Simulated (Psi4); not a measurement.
# HI (hydrogen iodide) at BLYP/def2-TZVPPD (core potential)

What is the vertical singlet–triplet gap of HI (hydrogen iodide) at BLYP/def2-TZVPPD (core potential)? 

The results are computed with Psi4 1.11.

1 further run of the same task is left out (it didn't finish).

**What was measured.**

From NIST CCCBDB, for the gas: dipole moment 0.45 D.

The runs below are set against these values where they give the same quantity.

## (1) Starting point

The species is HI (2 atoms), meant as a singlet with charge 0. As SMILES, `I`. The coordinates come from a PBE0-D4/def2-TZVP relaxation.

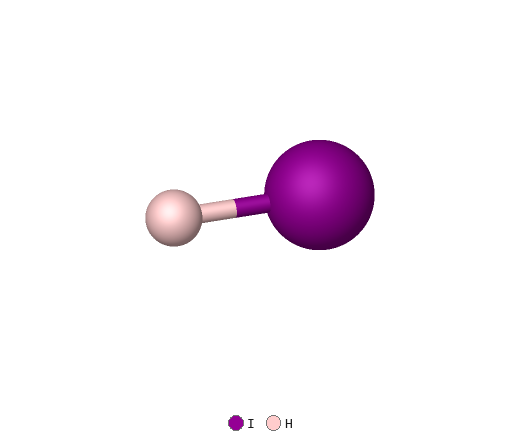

The structure, seen from a chosen angle (iodine purple, hydrogen pink).

## (2) Energy and gradient at BLYP/def2-TZVPPD (core potential)

hi.xyz reads:

```xyz
2
HI
I     -0.683900     0.245800    -0.346200
H      0.683900    -0.245800     0.346200
```

hi.py reads:

```python
import psi4

psi4.set_memory(1600000000)
psi4.set_num_threads(1)
psi4.set_output_file('run.log', False)

with open('hi.xyz') as f:
    atoms = ''.join(f.readlines()[2:])
mol = psi4.geometry('0 1\n' + atoms + 'symmetry c1')

psi4.set_options(dict(puream=True, e_convergence=1e-09, d_convergence=1e-08, scf_type='pk', dft_radial_points=99, dft_spherical_points=590))

E, wfn = psi4.gradient("blyp/def2-TZVPPD", return_wfn=True)
print('gradient / Eh bohr^-1')
print(E.np.round(6))
print(f'energy = {wfn.energy():.10f} Eh')
```

On the command line:

```sh
$ python hi.py
```

run.log:

```text
[...]
    !!!  WARNING: ECP capability is in beta. Please check occupations closely.  !!!
[...]
  Running in c1 symmetry.
[...]
  Nuclear repulsion =    8.217251164594737
[...]
  Multiplicity = 1
[...]
  Nalpha       = 13
  Nbeta        = 13
[...]
    Number of basis functions: 76
[...]
   @RKS iter   1:  -297.71519800229748   -1.61470e+00   1.40936e-02 ADIIS/DIIS
[...]
   @RKS iter  11:  -298.25135615048293   -1.36424e-12   1.55365e-09 DIIS
[...]
    Orbital Energies [Eh]
    ---------------------
    Doubly Occupied:
       1A     -6.620951     2A     -4.687660     3A     -4.675619
       4A     -4.675619     5A     -1.823599     6A     -1.819197
       7A     -1.819197     8A     -1.809384     9A     -1.809384
      10A     -0.654068    11A     -0.371196    12A     -0.243460
      13A     -0.243460
[...]
  @RKS Final Energy:  -298.25135615048293
   => Energetics <=
    Nuclear Repulsion Energy =              8.2172511645947370
    One-Electron Energy =                -534.6509488905428498
    Two-Electron Energy =                 250.6813679236535677
    DFT Exchange-Correlation Energy =     -22.4990263481883623
    Empirical Dispersion Energy =           0.0000000000000000
    VV10 Nonlocal Energy =                  0.0000000000000000
    Total Energy =                       -298.2513561504829340
[...]
 Multipole Moments:
 ------------------------------------------------------------------------------------
     Multipole            Electronic (a.u.)      Nuclear  (a.u.)        Total (a.u.)
 ------------------------------------------------------------------------------------
 L = 1.  Multiply by 2.5417464519 to convert [e a0] to [Debye]
 Dipole X            :         -0.0000000           -0.0000000           -0.0000000
 Dipole Y            :         -0.0000000           -0.0000000           -0.0000000
 Dipole Z            :         -2.2765420            2.4191337            0.1425917
 Magnitude           :                                                    0.1425917
[...]
  -Total Gradient:
     Atom            X                  Y                   Z
    ------   -----------------  -----------------  -----------------
       1       -0.000000000534    -0.000000000371     0.006840140397
       2        0.000000000534     0.000000000371    -0.006850408051
[...]
```

On the terminal:

```text
gradient / Eh bohr^-1
[[-0.      -0.       0.00684]
 [ 0.       0.      -0.00685]]
energy = -298.2513561505 Eh
```

Wall time 5.4 s (1 thread of Intel Xeon 6975P-C (Granite Rapids), shared host); peak memory 0.5 GiB.

## (3) The triplet: a single-point energy at UBLYP/def2-TZVPPD (core potential)

calc.dat reads:

```
memory 1600 MB

molecule mol {
  0 3
  I     -0.683900     0.245800    -0.346200
  H      0.683900    -0.245800     0.346200
  units angstrom
  symmetry c1
}

set basis def2-TZVPPD
set reference uks
set puream true
set e_convergence 1e-09
set d_convergence 1e-08
set scf_type pk
set dft_radial_points 99
set dft_spherical_points 590
set maxiter 100

e, wfn = energy("blyp", return_wfn=True)
oeprop(wfn, "LOWDIN_CHARGES", "MULLIKEN_CHARGES", "WIBERG_LOWDIN_INDICES")
```

On the command line:

```sh
$ psi4 calc.dat calc.out -n 1
```

calc.out, cut to the lines that bear on the results:

```text
[...]
    !!!  WARNING: ECP capability is in beta. Please check occupations closely.  !!!
[...]
  Running in c1 symmetry.
[...]
  Nuclear repulsion =    8.217251164594737
[...]
  Multiplicity = 3
[...]
  Nalpha       = 14
  Nbeta        = 12
[...]
    Number of basis functions: 76
[...]
   @UKS iter   1:  -297.65974194586352   -1.55924e+00   1.24874e-02 DIIS/ADIIS
[...]
   @UKS iter  38:  -298.06978670176903   -1.42109e-12   3.14393e-09 DIIS
[...]
   @S^2 Observed:                2.002517747E+00
[...]
  @UKS Final Energy:  -298.06978670176903
   => Energetics <=
    Nuclear Repulsion Energy =              8.2172511645947370
    One-Electron Energy =                -533.2669901376307280
    Two-Electron Energy =                 249.4795793317278765
    DFT Exchange-Correlation Energy =     -22.4996270604608846
    Empirical Dispersion Energy =           0.0000000000000000
    VV10 Nonlocal Energy =                  0.0000000000000000
    Total Energy =                       -298.0697867017690328
[...]
 Multipole Moments:
 ------------------------------------------------------------------------------------
     Multipole            Electronic (a.u.)      Nuclear  (a.u.)        Total (a.u.)
 ------------------------------------------------------------------------------------
 L = 1.  Multiply by 2.5417464519 to convert [e a0] to [Debye]
 Dipole X            :         -0.0000000           -0.0000000           -0.0000000
 Dipole Y            :          0.0000000           -0.0000000            0.0000000
 Dipole Z            :         -2.6067756            2.4191337           -0.1876419
 Magnitude           :                                                    0.1876419
[...]
  Mulliken Charges: (a.u.)
   Center  Symbol    Alpha    Beta     Spin     Total
       1     I    13.24508 11.66839  1.57669  0.08653
       2     H     0.75492  0.33161  0.42331 -0.08653
   Total alpha = 14.00000, Total beta = 12.00000, Total charge = -0.00000
  Lowdin Charges: (a.u.)
   Center  Symbol    Alpha    Beta     Spin     Total
       1     I    12.96744 11.41833  1.54911  0.61422
       2     H     1.03256  0.58167  0.45089 -0.61422
  Total alpha = 14.00000, Total beta = 12.00000, Total charge = -0.00000
[...]
```

Wall time 11 s (1 thread of Intel Xeon 6975P-C (Granite Rapids), shared host); peak memory 0.51 GiB.

## (4) What came out

At BLYP/def2-TZVPPD (core potential):

| quantity | value |
| --- | --- |
| singlet: total energy | -298.25136 Eh |
| singlet: dipole moment | 0.36 D |
| singlet: HOMO energy | -6.62 eV |
| singlet: LUMO energy | -1.76 eV |
| singlet: HOMO–LUMO gap | 4.87 eV |
| singlet: largest force on an atom | 0.352 eV/Å |
| triplet: total energy | -298.06979 Eh |
| triplet: dipole moment | 0.48 D |
| triplet: HOMO energy (highest over α and β) | -2.28 eV |
| triplet: ⟨S²⟩ | 2.003 |
| vertical energy of the triplet above the singlet | 4.941 eV |

In words: At this shape the triplet lies 4.94 eV (477 kJ/mol) above the singlet. The largest force (singlet) is 0.35 eV/Å: the shape isn't a stationary point for this species at this level. At BLYP/def2-TZVPPD: The measured dipole moment is 0.45 D (NIST CCCBDB); the computed value is 0.09 D (19 %) too low.
